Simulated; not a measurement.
**C₂H₉FSi₂: a few steps of dynamics**

What does C₂H₉FSi₂ do in its first 100 fs with a Nosé-Hoover thermostat, with the temperature set to 700 K?

Program: an electronic-structure code, Gaussian basis. Level of theory: BLYP/def2-SVP. These are calculated values, not measurements.

## 1. Structure used throughout

An earlier PBE0-D4 in a triple-zeta def2 set relaxation fixed the geometry.

SMILES `C[SiH2]C[SiH2]F`, 14 atoms, charge 0, spin multiplicity 1.

Atoms are counted from 1 here; the program's logs count them from 0.

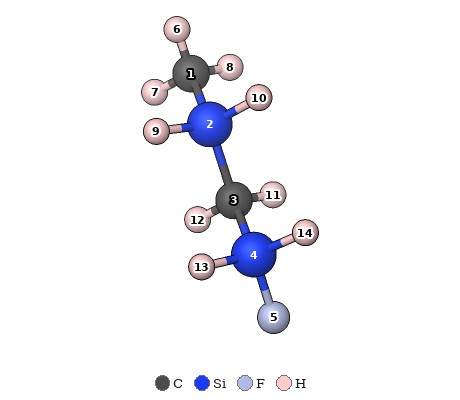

The geometry (carbon dark grey, silicon blue, fluorine light blue, hydrogen pink); atoms are numbered from 1 in the order of the file.

## 2. The run

Input file in.yaml:

```yaml
crystal:
  periodic: [false, false, false]
  atoms:
    - {symbol: C, position_ang: [-0.840219, 0.583676, 2.202604]}
    - {symbol: Si, position_ang: [0.409131, 0.286740, 0.844566]}
    - {symbol: C, position_ang: [-0.426988, -0.265895, -0.744123]}
    - {symbol: Si, position_ang: [0.717880, -0.585934, -2.162079]}
    - {symbol: F, position_ang: [-0.120693, -1.050036, -3.449504]}
    - {symbol: H, position_ang: [-0.344801, 0.903829, 3.122135]}
    - {symbol: H, position_ang: [-1.402186, -0.327761, 2.420225]}
    - {symbol: H, position_ang: [-1.552040, 1.360484, 1.913183]}
    - {symbol: H, position_ang: [1.382596, -0.758178, 1.269660]}
    - {symbol: H, position_ang: [1.177669, 1.535538, 0.579799]}
    - {symbol: H, position_ang: [-1.148081, 0.504083, -1.041998]}
    - {symbol: H, position_ang: [-0.993895, -1.180912, -0.536953]}
    - {symbol: H, position_ang: [1.671593, -1.678114, -1.845851]}
    - {symbol: H, position_ang: [1.456936, 0.643377, -2.542866]}
basis:
  gaussian: {orbitals: def2-SVP}
hamiltonian: {xc: {name: BLYP}}
md: {timestep: 2 fs, n_steps: 50, ensemble: nvt_nose_hoover, temperature: 700, initial_velocities: maxwell_boltzmann, seed: 791}
```

Command:

```bash
$ dft run in.yaml --threads 4 --pin off --events-out ev --progress --plain --max-ram 10444MiB
```

What it wrote:

```text
Functional definition: BLYP
  name "BLYP"
  cite "Becke, Phys. Rev. A 38, 3098 (1988) doi:10.1103/PhysRevA.38.3098"
  cite "Lee, Yang & Parr, Phys. Rev. B 37, 785 (1988) doi:10.1103/PhysRevB.37.785"
  parameter beta = 0.0042
  parameter a = 0.04918
  parameter b = 0.132
  parameter c = 0.2533
  parameter d = 0.349
  exchange = b88_x(beta = beta)
  correlation = lyp_c(a = a, b = b, c = c, d = d)
1378 factors; their error is unknown
mean field evaluation 1: about -20668.7593 eV, gradient 8.1e1 eV
mean field evaluation 2: about -20645.7505 eV, gradient 1.2e2 eV
mean field evaluation 4: about -20683.7916 eV, gradient 7.3e0 eV
mean field evaluation 8: about -20683.8971 eV, gradient 1.8e-1 eV
mean field evaluation 16: about -20683.8063 eV, gradient 2.0e-4 eV
mean field -20683.80625988 eV, -760.1158600632 hartree, gradient 3.3e-5 eV, S^2 0.000000; 0 other end points of the search recorded, 0 dependent functions left out
the calculation of the forces begins
reference -20683.80665056 eV, -760.1158744204 hartree; 29, 29 occupied and 94, 94 virtual orbitals, 1378 factors
md step     0: t =     0.00 fs  T =   700.0 K  F+E_penalty+E_count = -20683.80625988 eV  E_kin = 1.085784 eV  conserved = -20682.72047589 eV  (27 SCF iters)
these checks for a lower state are left out or cut short: starts, cluster_reference, orbital_swaps, neighbouring_geometries, increment
1378 factors; their error is unknown
mean field -20683.53124697 eV, -760.1057535251 hartree, gradient 8.1e-6 eV, S^2 0.000000; 0 other end points of the search recorded, 0 dependent functions left out
the calculation of the forces begins
reference -20683.53163650 eV, -760.1057678401 hartree; 29, 29 occupied and 94, 94 virtual orbitals, 1378 factors
md step     1: t =     2.00 fs  T =   569.4 K  F+E_penalty+E_count = -20683.53124697 eV  E_kin = 0.883265 eV  conserved = -20682.64799870 eV  (29 SCF iters)
these checks for a lower state are left out or cut short: starts, cluster_reference, orbital_swaps, neighbouring_geometries, increment
1378 factors; their error is unknown
mean field evaluation 32: about -20683.2590 eV, gradient 8.1e-6 eV
mean field -20683.25895314 eV, -760.0957469116 hartree, gradient 8.1e-6 eV, S^2 0.000000; 0 other end points of the search recorded, 0 dependent functions left out
the calculation of the forces begins
reference -20683.25934280 eV, -760.0957612313 hartree; 29, 29 occupied and 94, 94 virtual orbitals, 1378 factors
md step     2: t =     4.00 fs  T =   413.9 K  F+E_penalty+E_count = -20683.25895314 eV  E_kin = 0.641988 eV  conserved = -20682.61710557 eV  (29 SCF iters)
[... from here on, the SCF cycles and remarks between the steps are left out ...]
md step     3: t =     6.00 fs  T =   507.4 K  F+E_penalty+E_count = -20683.46479750 eV  E_kin = 0.787047 eV  conserved = -20682.67822602 eV  (31 SCF iters)
md step     4: t =     8.00 fs  T =   395.7 K  F+E_penalty+E_count = -20683.27776940 eV  E_kin = 0.613796 eV  conserved = -20682.66494237 eV  (30 SCF iters)
md step     5: t =    10.00 fs  T =   342.2 K  F+E_penalty+E_count = -20683.19091909 eV  E_kin = 0.530817 eV  conserved = -20682.66167117 eV  (29 SCF iters)
md step     6: t =    12.00 fs  T =   397.0 K  F+E_penalty+E_count = -20683.28290625 eV  E_kin = 0.615798 eV  conserved = -20682.66951235 eV  (28 SCF iters)
md step     7: t =    14.00 fs  T =   309.0 K  F+E_penalty+E_count = -20683.10504759 eV  E_kin = 0.479246 eV  conserved = -20682.62919569 eV  (30 SCF iters)
md step     8: t =    16.00 fs  T =   385.4 K  F+E_penalty+E_count = -20683.24942113 eV  E_kin = 0.597828 eV  conserved = -20682.65620450 eV  (30 SCF iters)
md step     9: t =    18.00 fs  T =   394.6 K  F+E_penalty+E_count = -20683.30501012 eV  E_kin = 0.612059 eV  conserved = -20682.69915269 eV  (30 SCF iters)
md step    10: t =    20.00 fs  T =   319.4 K  F+E_penalty+E_count = -20683.05379356 eV  E_kin = 0.495399 eV  conserved = -20682.56624942 eV  (31 SCF iters)
md step    11: t =    22.00 fs  T =   508.0 K  F+E_penalty+E_count = -20683.45520140 eV  E_kin = 0.787942 eV  conserved = -20682.67731284 eV  (30 SCF iters)
md step    12: t =    24.00 fs  T =   398.7 K  F+E_penalty+E_count = -20683.21827618 eV  E_kin = 0.618467 eV  conserved = -20682.61244614 eV  (29 SCF iters)
md step    13: t =    26.00 fs  T =   366.8 K  F+E_penalty+E_count = -20683.15330865 eV  E_kin = 0.568918 eV  conserved = -20682.59942003 eV  (31 SCF iters)
md step    14: t =    28.00 fs  T =   508.8 K  F+E_penalty+E_count = -20683.43916988 eV  E_kin = 0.789168 eV  conserved = -20682.66803417 eV  (30 SCF iters)
md step    15: t =    30.00 fs  T =   432.1 K  F+E_penalty+E_count = -20683.22686727 eV  E_kin = 0.670192 eV  conserved = -20682.57811981 eV  (29 SCF iters)
md step    16: t =    32.00 fs  T =   498.3 K  F+E_penalty+E_count = -20683.43256497 eV  E_kin = 0.772979 eV  conserved = -20682.68463627 eV  (30 SCF iters)
md step    17: t =    34.00 fs  T =   455.4 K  F+E_penalty+E_count = -20683.32460705 eV  E_kin = 0.706321 eV  conserved = -20682.64722877 eV  (28 SCF iters)
md step    18: t =    36.00 fs  T =   362.2 K  F+E_penalty+E_count = -20683.14998681 eV  E_kin = 0.561809 eV  conserved = -20682.62065421 eV  (28 SCF iters)
md step    19: t =    38.00 fs  T =   444.3 K  F+E_penalty+E_count = -20683.30693176 eV  E_kin = 0.689099 eV  conserved = -20682.65405278 eV  (30 SCF iters)
md step    20: t =    40.00 fs  T =   401.4 K  F+E_penalty+E_count = -20683.26757927 eV  E_kin = 0.622696 eV  conserved = -20682.68524772 eV  (29 SCF iters)
md step    21: t =    42.00 fs  T =   294.0 K  F+E_penalty+E_count = -20682.99010262 eV  E_kin = 0.455986 eV  conserved = -20682.57809327 eV  (29 SCF iters)
md step    22: t =    44.00 fs  T =   455.2 K  F+E_penalty+E_count = -20683.32878034 eV  E_kin = 0.706080 eV  conserved = -20682.67085878 eV  (30 SCF iters)
md step    23: t =    46.00 fs  T =   356.7 K  F+E_penalty+E_count = -20683.11628785 eV  E_kin = 0.553298 eV  conserved = -20682.61588990 eV  (29 SCF iters)
md step    24: t =    48.00 fs  T =   312.3 K  F+E_penalty+E_count = -20683.02504909 eV  E_kin = 0.484473 eV  conserved = -20682.59760741 eV  (31 SCF iters)
md step    25: t =    50.00 fs  T =   429.9 K  F+E_penalty+E_count = -20683.27316734 eV  E_kin = 0.666866 eV  conserved = -20682.66819797 eV  (30 SCF iters)
md step    26: t =    52.00 fs  T =   285.2 K  F+E_penalty+E_count = -20682.97124041 eV  E_kin = 0.442353 eV  conserved = -20682.59567073 eV  (30 SCF iters)
md step    27: t =    54.00 fs  T =   319.0 K  F+E_penalty+E_count = -20683.10424780 eV  E_kin = 0.494843 eV  conserved = -20682.68056151 eV  (29 SCF iters)
md step    28: t =    56.00 fs  T =   310.5 K  F+E_penalty+E_count = -20683.05471315 eV  E_kin = 0.481688 eV  conserved = -20682.64897499 eV  (29 SCF iters)
md step    29: t =    58.00 fs  T =   213.4 K  F+E_penalty+E_count = -20682.85382171 eV  E_kin = 0.331057 eV  conserved = -20682.60289938 eV  (31 SCF iters)
md step    30: t =    60.00 fs  T =   375.3 K  F+E_penalty+E_count = -20683.15470980 eV  E_kin = 0.582150 eV  conserved = -20682.65767558 eV  (31 SCF iters)
md step    31: t =    62.00 fs  T =   396.5 K  F+E_penalty+E_count = -20683.20571297 eV  E_kin = 0.615036 eV  conserved = -20682.68256471 eV  (30 SCF iters)
md step    32: t =    64.00 fs  T =   339.0 K  F+E_penalty+E_count = -20682.98297350 eV  E_kin = 0.525873 eV  conserved = -20682.55566003 eV  (31 SCF iters)
md step    33: t =    66.00 fs  T =   560.2 K  F+E_penalty+E_count = -20683.43757011 eV  E_kin = 0.868868 eV  conserved = -20682.67570417 eV  (28 SCF iters)
md step    34: t =    68.00 fs  T =   474.2 K  F+E_penalty+E_count = -20683.21940833 eV  E_kin = 0.735471 eV  conserved = -20682.60081615 eV  (28 SCF iters)
md step    35: t =    70.00 fs  T =   470.7 K  F+E_penalty+E_count = -20683.20691436 eV  E_kin = 0.730050 eV  conserved = -20682.60294629 eV  (29 SCF iters)
md step    36: t =    72.00 fs  T =   574.2 K  F+E_penalty+E_count = -20683.41221816 eV  E_kin = 0.890710 eV  conserved = -20682.65795899 eV  (28 SCF iters)
md step    37: t =    74.00 fs  T =   436.2 K  F+E_penalty+E_count = -20683.10459301 eV  E_kin = 0.676672 eV  conserved = -20682.57451681 eV  (28 SCF iters)
md step    38: t =    76.00 fs  T =   507.4 K  F+E_penalty+E_count = -20683.33538373 eV  E_kin = 0.786978 eV  conserved = -20682.70464424 eV  (28 SCF iters)
md step    39: t =    78.00 fs  T =   424.4 K  F+E_penalty+E_count = -20683.12613991 eV  E_kin = 0.658359 eV  conserved = -20682.63367363 eV  (29 SCF iters)
md step    40: t =    80.00 fs  T =   327.0 K  F+E_penalty+E_count = -20682.93686357 eV  E_kin = 0.507239 eV  conserved = -20682.60344097 eV  (30 SCF iters)
md step    41: t =    82.00 fs  T =   517.4 K  F+E_penalty+E_count = -20683.28053108 eV  E_kin = 0.802559 eV  conserved = -20682.66088293 eV  (30 SCF iters)
md step    42: t =    84.00 fs  T =   511.6 K  F+E_penalty+E_count = -20683.28612227 eV  E_kin = 0.793554 eV  conserved = -20682.68665683 eV  (30 SCF iters)
md step    43: t =    86.00 fs  T =   421.8 K  F+E_penalty+E_count = -20683.03895389 eV  E_kin = 0.654301 eV  conserved = -20682.58894400 eV  (30 SCF iters)
md step    44: t =    88.00 fs  T =   529.4 K  F+E_penalty+E_count = -20683.24885200 eV  E_kin = 0.821148 eV  conserved = -20682.64248112 eV  (29 SCF iters)
md step    45: t =    90.00 fs  T =   424.3 K  F+E_penalty+E_count = -20683.02026109 eV  E_kin = 0.658114 eV  conserved = -20682.58746994 eV  (29 SCF iters)
md step    46: t =    92.00 fs  T =   475.7 K  F+E_penalty+E_count = -20683.10844151 eV  E_kin = 0.737932 eV  conserved = -20682.60583657 eV  (30 SCF iters)
md step    47: t =    94.00 fs  T =   532.8 K  F+E_penalty+E_count = -20683.24213261 eV  E_kin = 0.826381 eV  conserved = -20682.66230215 eV  (31 SCF iters)
md step    48: t =    96.00 fs  T =   398.3 K  F+E_penalty+E_count = -20682.86159959 eV  E_kin = 0.617825 eV  conserved = -20682.50066218 eV  (31 SCF iters)
md step    49: t =    98.00 fs  T =   578.6 K  F+E_penalty+E_count = -20683.30178747 eV  E_kin = 0.897526 eV  conserved = -20682.67198891 eV  (30 SCF iters)
these checks for a lower state are left out or cut short: starts, cluster_reference, orbital_swaps, neighbouring_geometries, increment
1378 factors; their error is unknown
mean field -20683.03371997 eV, -760.0874697451 hartree, gradient 1.0e-5 eV, S^2 0.000000; 0 other end points of the search recorded, 0 dependent functions left out
the calculation of the forces begins
reference -20683.03409757 eV, -760.0874836216 hartree; 29, 29 occupied and 94, 94 virtual orbitals, 1378 factors
1378 factors; their error is unknown
mean field evaluation 416: about -20683.1302 eV, gradient 6.0e-1 eV
mean field -20683.03371997 eV, -760.0874697451 hartree, gradient 1.1e-5 eV, S^2 0.000000; 1 other end points of the search recorded, 0 dependent functions left out
the calculation of the forces begins
reference -20683.03409757 eV, -760.0874836216 hartree; 29, 29 occupied and 94, 94 virtual orbitals, 1378 factors
md step    50: t =   100.00 fs  T =   469.8 K  F+E_penalty+E_count = -20683.03371997 eV  E_kin = 0.728774 eV  conserved = -20682.58421788 eV  (29 SCF iters)
Total energy: -20683.03409757 eV, -760.0874836216 hartree
Atom 0 at    -0.720103     0.815339     2.187338 Å, force     0.117664     0.840852     0.802111 eV/Å
Atom 1 at     0.366987     0.013567     0.854341 Å, force     0.003068     0.753169     0.021145 eV/Å
Atom 2 at    -0.539502    -0.249673    -0.751871 Å, force    -2.672114    -1.757557    -0.424446 eV/Å
Atom 3 at     0.667100    -0.305365    -2.177188 Å, force     0.239982    -1.524986    -0.821321 eV/Å
Atom 4 at     0.022124    -1.308178    -3.408307 Å, force     0.722512     1.191907     1.005183 eV/Å
Atom 5 at    -0.019015     1.027921     3.069945 Å, force    -0.989029    -0.748986    -0.236677 eV/Å
Atom 6 at    -1.755697     0.376391     2.434427 Å, force     1.372411     0.341617     0.015854 eV/Å
Atom 7 at    -0.855842     1.890605     1.866491 Å, force    -0.296240    -0.607102    -0.258429 eV/Å
Atom 8 at     1.037771    -1.308288     1.143431 Å, force     0.044487     0.299809     0.275369 eV/Å
Atom 9 at     1.338613     1.158617     0.518288 Å, force     0.103229    -0.585296     0.271310 eV/Å
Atom 10 at    -1.256076     0.626018    -0.995234 Å, force     0.720117    -1.026319     0.364651 eV/Å
Atom 11 at    -1.234656    -1.276576    -0.681763 Å, force     1.558226     2.279005    -0.200733 eV/Å
Atom 12 at     2.106275    -0.940910    -1.854681 Å, force    -1.315123     0.674957    -0.275421 eV/Å
Atom 13 at     0.693164     1.154144    -2.517176 Å, force     0.390810    -0.131071    -0.538597 eV/Å
Dipole moment:    -0.110893     0.211278     0.405219 e Å
```

Run time: 55 s. Hardware: 4 threads of Intel Xeon Platinum 8488C, shared host.

## 3. The trajectory

One row in 4; energies are counted from the first frame:

```csv
time (fs),T (K),potential (meV),conserved (meV),C3–H12 (Å)
0.0,700,0.0,0.00,1.096
8.0,396,528.5,55.53,1.023
16.0,385,556.8,64.27,1.207
24.0,399,588.0,108.03,1.247
32.0,498,373.7,35.84,1.080
40.0,401,538.7,35.23,1.060
48.0,312,781.2,122.87,1.254
56.0,311,751.5,71.50,1.189
64.0,339,823.3,164.82,1.000
72.0,574,394.0,62.52,1.144
80.0,327,869.4,117.03,1.256
88.0,529,557.4,77.99,1.151
96.0,398,944.7,219.81,0.979
```

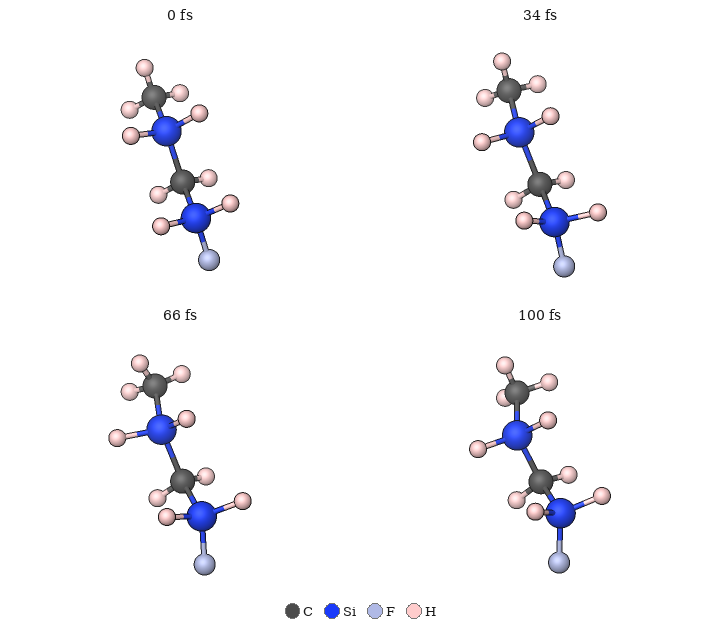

Four frames; sticks are those of the first frame.

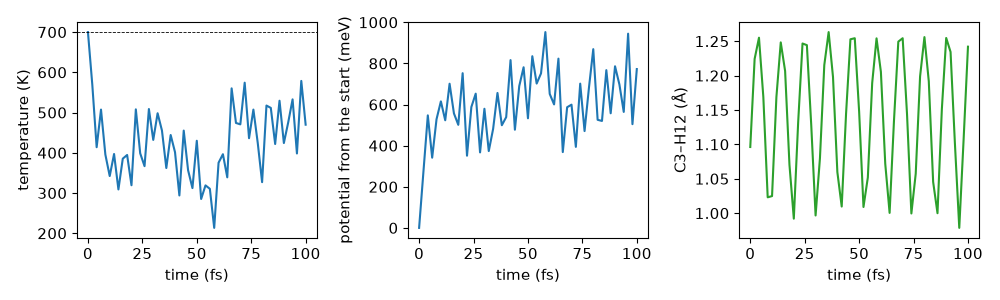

Temperature (the set value dashed), potential energy and the bond that swings most.

Positions (Å) and forces (eV/Å) at 100.0 fs:

```xyz
14

C    -0.720    0.815    2.187    0.118    0.841    0.802
Si    0.367    0.014    0.854    0.003    0.753    0.021
C    -0.540   -0.250   -0.752   -2.672   -1.758   -0.424
Si    0.667   -0.305   -2.177    0.240   -1.525   -0.821
F     0.022   -1.308   -3.408    0.723    1.192    1.005
H    -0.019    1.028    3.070   -0.989   -0.749   -0.237
H    -1.756    0.376    2.434    1.372    0.342    0.016
H    -0.856    1.891    1.866   -0.296   -0.607   -0.258
H     1.038   -1.308    1.143    0.044    0.300    0.275
H     1.339    1.159    0.518    0.103   -0.585    0.271
H    -1.256    0.626   -0.995    0.720   -1.026    0.365
H    -1.235   -1.277   -0.682    1.558    2.279   -0.201
H     2.106   -0.941   -1.855   -1.315    0.675   -0.275
H     0.693    1.154   -2.517    0.391   -0.131   -0.539
```

## 4. What came out

| quantity | value |
| --- | --- |
| length | 50 steps of 2.0 fs |
| temperature, first and last frame | 700, 470 K |
| temperature, second half | mean 435 K, from 213 to 579 K |
| swing of the potential | 952 meV |
| largest change of the conserved energy | 219.81 meV |
| range of C3–H12 | 0.979 to 1.263 Å |

In words: The temperature starts at 700 K and ranges from 213 to 700 K; in so small a system it swings widely. The conserved energy moves by 219.81 meV, 23.1 % of the potential's swing: the step is long for the fastest motion. C3–H12 swings most, by 0.28 Å; no bond breaks. A run of 100 fs gives no averages.
